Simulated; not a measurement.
# Si: a line through an energy map, part 2 of 2

Aim: follow the energy of Si (P6_3/mmc, No. 194; 8 atoms in the cell) along one coordinate, slide along a2, with the other held at slide along a1 = 0.000.

DFT PBE, scalar-relativistic, plane waves, PAW.

**7. Point (0/12, 4/12) of the map's two axes**

File input.yaml:

```yaml
crystal:
  lattice:
    - [-3.8510822046, 0.0, 0.0]
    - [-1.9255411023, -3.3351350213, 0.0]
    - [-0.6418470341, -1.1117116738, 12.7293621948]
  atoms:
    - { symbol: Si, position: [0.3333333333, 0.0311779878, 0.9064660365] }
    - { symbol: Si, position: [0.3333333333, 0.1978446545, 0.4064660365] }
    - { symbol: Si, position: [0.6666666667, 0.6145113212, 0.1564660365] }
    - { symbol: Si, position: [0.6666666667, 0.4478446545, 0.6564660365] }
    - { symbol: Si, position: [0.3333333333, 0.3021553455, 0.0935339635] }
    - { symbol: Si, position: [0.3333333333, 0.1354886788, 0.5935339635] }
    - { symbol: Si, position: [0.6666666667, 0.5521553455, 0.3435339635] }
    - { symbol: Si, position: [0.6666666667, 0.3854886788, 0.8435339635] }
basis:
  ecutwfc: 420
kpoints:
  mp_grid: { grid: [10, 10, 3] }
hamiltonian:
  xc: pbe
  pseudopotentials: { kind: paw, paw: { folder: soft_1 } }
scf:
  occupations: { method: gaussian, width: 0.05 }
output:
  forces: true
  stress: true
  eigenvalues: true
```

Launch:

```bash
> dft run input.yaml --threads 2 --pin off --max-ram 4096MiB --backend cpu --events-out ev --progress --plain --runs-dir out
```

The program printed, shortened:

```text
Warning: RAYON_NUM_THREADS=2 ignored (pool sized by the plan → 2); use --threads N
[...]
Pseudopotentials: kind: paw
Pseudopotential: Si, paw, valence charge 4, recommended cutoff 420 eV (normal), <dir>
Functional definition: PBE
[...]
Crystal: 8 atoms, lattice volume = 163.494 Å³
Basis set: ecut = 420 eV, 3189 PW (Γ), exchange–correlation on 54×54×180 points (8 copies of the dense FFT grid, shifted against one another)
Bands: 24, of which v1, the nominal top of the filled ones, is band 16 counted from 1 (15 counted from 0)
Symmetry: 2 space group operations
Space group: C2 (ITA 5), of the structure as read, at distance tolerance 5.5e-5 Å
k-points: 86 of 300 (time reversal used)
[...]
SCF iter   1: F=—  HF=-5086.242005 eV  |F-HF|=—  |Δ(HF+E_count)|=         —  Δρ=4.42e-2  dr2=3.03e0  ethr=3.10e-3  ⟨swp⟩=8.7  Hψ=13867  notcnv=0  defer=5
[...]
SCF iter   8: F=-5085.559186 eV  HF=-5085.559186 eV  |F-HF|=6.66e-8  |Δ(HF+E_count)|=   1.74e-6  Δρ=4.46e-6  dr2=5.49e-8  ethr=3.13e-10  ⟨swp⟩=11.8  Hψ=13802  notcnv=0
[...]
SCF converged after 8 iterations
Free energy (F): -5085.559186 eV
[...]
E sigma→0 (E₀):  -5085.558764 eV
Entropy (-TS):   -0.000844 eV (-0.105 meV/atom)
Fermi energy:    6.264772 eV
[...]
--- Forces (eV/Å), atoms counted from 1 ---
  atom   1  Si    -0.47076333    -1.06089410     0.70055151
  atom   2  Si    -0.00399766    -0.01200789    -0.01325179
  atom   3  Si    -0.11480728    -0.06865683    -0.00840501
  atom   4  Si    -0.13262250    -0.10931500    -0.09235768
  atom   5  Si     0.68337957     0.93814006    -0.70055151
  atom   6  Si     0.00840031     0.00946601     0.01325179
  atom   7  Si     0.02835831     0.16951196     0.09235768
  atom   8  Si     0.00205492     0.13375444     0.00840501
[...]
--- Stress (GPa, compression-positive) ---
       -0.271903      -0.880143       2.009848
       -0.880143      -1.288205       3.481158
        2.009847       3.481158      -0.770637
  P = ⅓ Tr σ = -0.7769 GPa (-7.769 kbar)
--- Band table (eV; the first three rows and the last of 86) ---
[... band rows left out ...]
[...]
```

Run time: 30 s. Hardware: 2 threads of Arm Neoverse N1, shared host; peak memory 0.52 GiB.

That is 66 meV/Å² from the zero.

**8. Point (0/12, 5/12) of the map's two axes**

File input.yaml:

```yaml
crystal:
  lattice:
    - [-3.8510822046, 0.0, 0.0]
    - [-1.9255411023, -3.3351350213, 0.0]
    - [-0.8023087926, -1.3896395922, 12.7293621948]
  atoms:
    - { symbol: Si, position: [0.3333333333, -0.0443608485, 0.9064660365] }
    - { symbol: Si, position: [0.3333333333, 0.1639724848, 0.4064660365] }
    - { symbol: Si, position: [0.6666666667, 0.6014724848, 0.1564660365] }
    - { symbol: Si, position: [0.6666666667, 0.3931391515, 0.6564660365] }
    - { symbol: Si, position: [0.3333333333, 0.2943608485, 0.0935339635] }
    - { symbol: Si, position: [0.3333333333, 0.0860275152, 0.5935339635] }
    - { symbol: Si, position: [0.6666666667, 0.5235275152, 0.3435339635] }
    - { symbol: Si, position: [0.6666666667, 0.3151941819, 0.8435339635] }
basis:
  ecutwfc: 420
kpoints:
  mp_grid: { grid: [10, 10, 3] }
hamiltonian:
  xc: pbe
  pseudopotentials: { kind: paw, paw: { folder: soft_1 } }
scf:
  occupations: { method: gaussian, width: 0.05 }
output:
  forces: true
  stress: true
  eigenvalues: true
  write_density: true
  write_potential: true
  elf: true
  volumetric_format: npy
```

Launch:

```bash
> dft run input.yaml --threads 2 --pin off --max-ram 4096MiB --backend cpu --events-out ev --progress --plain --runs-dir out
```

The program printed, shortened:

```text
[...]
SCF converged after 9 iterations
Free energy (F): -5085.191150 eV
[...]
E sigma→0 (E₀):  -5085.190087 eV
Entropy (-TS):   -0.002127 eV (-0.266 meV/atom)
Fermi energy:    6.041540 eV
[...]
--- Forces (eV/Å), atoms counted from 1 ---
  atom   1  Si    -0.30918163    -0.84262411     0.60012105
  atom   2  Si     0.00077637     0.00374015    -0.02816462
  atom   3  Si    -0.08537206    -0.03085589     0.00479064
  atom   4  Si    -0.13652717    -0.04878066    -0.14293295
  atom   5  Si     0.57514307     0.68907120    -0.60012105
  atom   6  Si    -0.00285088    -0.00254243     0.02816462
  atom   7  Si    -0.02601830     0.14262632     0.14293295
  atom   8  Si    -0.01596404     0.08936232    -0.00479064
[...]
--- Stress (GPa, compression-positive) ---
       -0.581209      -1.146445       1.559978
       -1.146445      -1.905010       2.701961
        1.559978       2.701961       0.075100
  P = ⅓ Tr σ = -0.8037 GPa (-8.037 kbar)
--- Band table (eV; the first three rows and the last of 86) ---
  k-point 0: bands = ["-5.8068", "-5.0755", "-5.0040", "-3.6200", "-0.7191", "2.0029", "2.3934", "4.8370", "4.8755", "4.9135", "5.2165", "5.4885", "5.7799", "5.9255", "6.1213", "6.2639", "7.4500", "7.5593", "8.1833", "8.2499", "8.5668", "8.5936", "8.7743", "8.7964"]
[...]
```

Wall time 42 s (2 threads of Arm Neoverse N1, shared host); peak memory 0.54 GiB.

Axes a, b and c in the maps are those of this run's conventional cell (a, b, c = 3.851, 6.670, 12.830 Å).

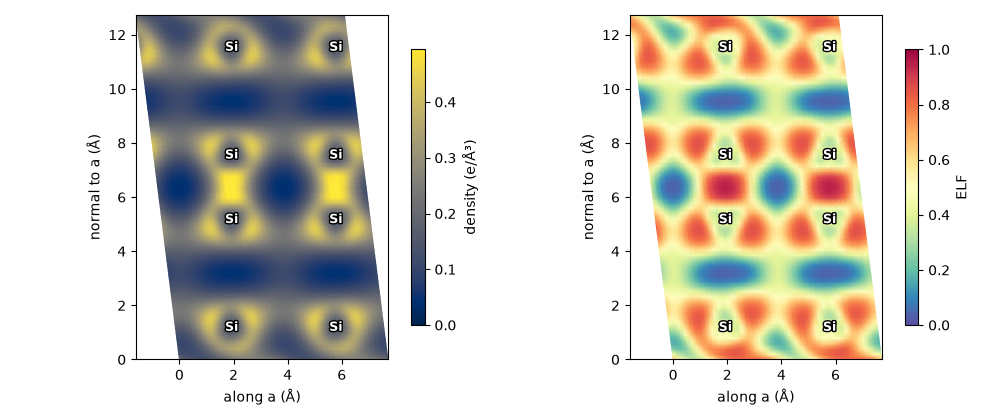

Density (left) and ELF (right) in a lattice plane of the grid's cell (edges 3.85 and 12.83 Å, at 0.167 of the third edge), which holds Si. Only atoms in the plane are labelled; the density scale stops at 0.49 e/Å³. Both are smooth fields of the valence electrons: close to the nuclei they are not physical.

Maxima of ELF outside the ion cores: 0.95 on the Si–Si line, 1.2 Å from Si.

Energy on the map's scale: 94 meV/Å².

**9. Point (0/12, 6/12) of the map's two axes**

File input.yaml:

```yaml
crystal:
  lattice:
    - [-3.8510822046, 0.0, 0.0]
    - [-1.9255411023, -3.3351350213, 0.0]
    - [-0.9627705512, -1.6675675106, 12.7293621948]
  atoms:
    - { symbol: Si, position: [0.3333333333, -0.1198996849, 0.9064660365] }
    - { symbol: Si, position: [0.3333333333, 0.1301003151, 0.4064660365] }
    - { symbol: Si, position: [0.6666666667, 0.5884336484, 0.1564660365] }
    - { symbol: Si, position: [0.6666666667, 0.3384336484, 0.6564660365] }
    - { symbol: Si, position: [0.3333333333, 0.2865663516, 0.0935339635] }
    - { symbol: Si, position: [0.3333333333, 0.0365663516, 0.5935339635] }
    - { symbol: Si, position: [0.6666666667, 0.4948996849, 0.3435339635] }
    - { symbol: Si, position: [0.6666666667, 0.2448996849, 0.8435339635] }
basis:
  ecutwfc: 420
kpoints:
  mp_grid: { grid: [10, 10, 3] }
hamiltonian:
  xc: pbe
  pseudopotentials: { kind: paw, paw: { folder: soft_1 } }
scf:
  occupations: { method: gaussian, width: 0.05 }
output:
  forces: true
  stress: true
  eigenvalues: true
```

Launch:

```bash
> dft run input.yaml --threads 2 --pin off --max-ram 4096MiB --backend cpu --events-out ev --progress --plain --runs-dir out
```

The program printed, shortened:

```text
Warning: crystal.symmetry: narrowed to the stabiliser of the k-point mesh — unitary ops 4 → 2; excluded 2 operations that carry a point of the 10×10×3 mesh (shift [0, 0, 0]) off the mesh (the run samples exactly the mesh kpoints.mp_grid names, as under crystal.symmetry.detect: false, and [...]
Warning: RAYON_NUM_THREADS=2 ignored (pool sized by the plan → 2); use --threads N
[...]
[... 3 set-up lines as earlier in the session ...]
[...]
Crystal: 8 atoms, lattice volume = 163.494 Å³
Basis set: ecut = 420 eV, 3183 PW (Γ), exchange–correlation on 54×54×180 points (8 copies of the dense FFT grid, shifted against one another)
Bands: 24, of which v1, the nominal top of the filled ones, is band 16 counted from 1 (15 counted from 0)
[... 1 set-up line as earlier in the session ...]
k-points: 86 of 300 (time reversal used)
[...]
SCF iter   1: F=—  HF=-5085.667667 eV  |F-HF|=—  |Δ(HF+E_count)|=         —  Δρ=4.34e-2  dr2=2.99e0  ethr=3.10e-3  ⟨swp⟩=8.6  Hψ=13886  notcnv=0  defer=8
[...]
SCF iter   9: F=-5085.019323 eV  HF=-5085.019323 eV  |F-HF|=1.00e-9  |Δ(HF+E_count)|=   1.15e-7  Δρ=1.32e-6  dr2=6.66e-9  ethr=3.13e-10  ⟨swp⟩=13.4  Hψ=12249  notcnv=0
[...]
SCF converged after 9 iterations
Free energy (F): -5085.019323 eV
[...]
E sigma→0 (E₀):  -5085.017481 eV
Entropy (-TS):   -0.003684 eV (-0.461 meV/atom)
Fermi energy:    5.939782 eV
[...]
--- Forces (eV/Å), atoms counted from 1 ---
  atom   1  Si     0.15013446    -0.08323844     0.54033479
  atom   2  Si     0.01009108    -0.00197009    -0.03355198
  atom   3  Si    -0.04915193     0.03136577     0.02445343
  atom   4  Si    -0.10378152     0.06646801    -0.16526165
  atom   5  Si     0.14715384    -0.08840103    -0.54033479
  atom   6  Si     0.00675169    -0.00775409     0.03355198
  atom   7  Si    -0.10945374     0.05664342     0.16526165
  atom   8  Si    -0.05173952     0.02688394    -0.02445343
[...]
--- Stress (GPa, compression-positive) ---
       -0.774786      -1.261886      -0.022628
       -1.261886      -2.231886      -0.039193
       -0.022628      -0.039193       0.563658
  P = ⅓ Tr σ = -0.8143 GPa (-8.143 kbar)
--- Band table (eV; the first three rows and the last of 86) ---
[... band rows left out ...]
[...]
```

Run time: 31 s. Hardware: 2 threads of Arm Neoverse N1, shared host; peak memory 0.52 GiB.

Energy on the map's scale: 108 meV/Å².

**10. Results**

The summary covers parts 1 to 2.

```
slide along a2  step  energy (meV/Å²)  slope (meV/Å² per unit fraction)  pressure (GPa)  band gap on the k-mesh (eV)  largest force on an atom (eV/Å)
         0.000     –                0                                 0            0.01                         0.45                             0.00
         0.083     3              3.7                                91           −0.10                         0.45                             0.32
         0.167     4               16                               199           −0.36                         0.43                             0.76
         0.250     5               37                               308           −0.63                         0.24                             1.18
         0.333     7               66                               368           −0.78                         0.00                             1.36
         0.417     8               94                               287           −0.80                         0.00                             1.08
         0.500     9              108                                −2           −0.81                         0.00                             0.57
         0.583     –               94                              −287           −0.80                         0.00                             1.08
         0.667     –               66                              −368           −0.78                         0.00                             1.36
         0.750     –               37                              −308           −0.63                         0.24                             1.18
         0.833     –               16                              −199           −0.36                         0.43                             0.76
         0.917     –              3.7                               −91           −0.10                         0.45                             0.32
```

Energies count from the perfect crystal. Rows without a step come from runs not printed here or follow by symmetry. Slopes come from the forces (and the stress, where the cell changes), not from differences of energies.

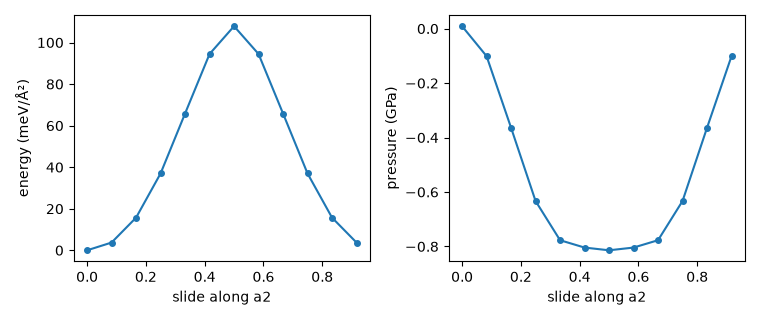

Energy and pressure along the line.

| run | outcome |
| --- | --- |
| step 6, run with mp_grid.grid [7, 7, 2], ecutwfc left out (against step 5) | +1.7 meV/atom; the gap on the mesh goes from 0.24 to 0.41 eV |

In words: Of the points computed the energy is lowest at 0.000, 0 meV/Å² from the zero. The highest point computed, at 0.500, lies 108 meV/Å² above the lowest. The gap on the mesh reads zero on part of the line; semilocal functionals close small gaps early. This is one cut through a surface in two coordinates; it holds the lowest point sampled, which need not be a minimum. The gap on the mesh closes on part of the grid.
